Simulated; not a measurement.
Consider Sr₅Cd₃.

The calculation's input:

```
crystal:
  lattice:
    - [-4.3585, 4.3585, 8.3005]
    - [4.3585, -4.3585, 8.3005]
    - [4.3585, 4.3585, -8.3005]
  atoms:
    - { symbol: Sr, position: [0.0, 0.0, 0.0] }
    - { symbol: Sr, position: [0.5, 0.5, 0.0] }
    - { symbol: Sr, position: [0.8161, 0.3161, 0.8378] }
    - { symbol: Sr, position: [0.3161, 0.4783, 0.5] }
    - { symbol: Sr, position: [0.4783, 0.9783, 0.1622] }
    - { symbol: Sr, position: [0.9783, 0.8161, 0.5] }
    - { symbol: Sr, position: [0.6839, 0.5217, 0.5] }
    - { symbol: Sr, position: [0.1839, 0.6839, 0.1622] }
    - { symbol: Sr, position: [0.0217, 0.1839, 0.5] }
    - { symbol: Sr, position: [0.5217, 0.0217, 0.8378] }
    - { symbol: Cd, position: [0.25, 0.25, 0.0] }
    - { symbol: Cd, position: [0.75, 0.75, 0.0] }
    - { symbol: Cd, position: [0.879, 0.379, 0.258] }
    - { symbol: Cd, position: [0.379, 0.121, 0.5] }
    - { symbol: Cd, position: [0.121, 0.621, 0.742] }
    - { symbol: Cd, position: [0.621, 0.879, 0.5] }
basis:
  ecutwfc: 420
kpoints:
  mp_grid: { grid: [6, 6, 6] }
hamiltonian:
  xc: pbe
scf:
  occupations: { method: gaussian, width: 0.1 }
output:
  forces: true
  stress: true
  eigenvalues: true
  write_density: true
  write_potential: true
  elf: true
  volumetric_format: npy
relax:
  adjacent_minimum: "off"
  f_tol: 0.01
  max_steps: 80
  cell: { stress_tol: 0.05 }
```

Run with:

```sh
dft run input.yaml --threads 4 --pin off --max-ram 10240MiB --backend cpu --events-out ev --progress --plain --runs-dir out
```

Below, planes, directions and counts refer to the conventional cell (a = 8.80 Å, b = 8.80 Å, c = 16.49 Å, α = 90.00°, β = 90.00°, γ = 90.00°).

The fields are those of the relaxed geometry.

Space group I4/mcm; started from the database_140 prototype, which need not be the ambient phase.

The calculation used DFT PBE, scalar-relativistic, plane waves, PAW.

What will maps of the valence pseudo-density and electron localisation function show?

Sr–Sr (4.07 Å): the density is about 0.04 e/Å³ at the midpoint; the ELF is about 0.15 at the midpoint (no localised pair shows between them).

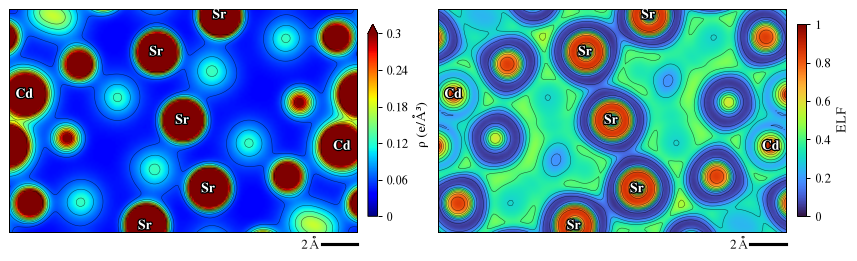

Computed valence pseudo-density and electron localisation function on the (111) plane of the conventional cell, in this order. Atoms just off the plane (Sr, 0.9 Å away) can leave unmarked features too.

In a PAW calculation such maps are meaningful between the atoms, not at the nuclei.

Timing: the PBE cell relaxation behind this (16 atoms in its input) took 7.2 min of wall time on 4 threads of Intel Xeon Platinum 8259CL (Skylake/Cascade Lake), with a peak memory of 2.9 GiB. The host was shared, and the program was a development build.
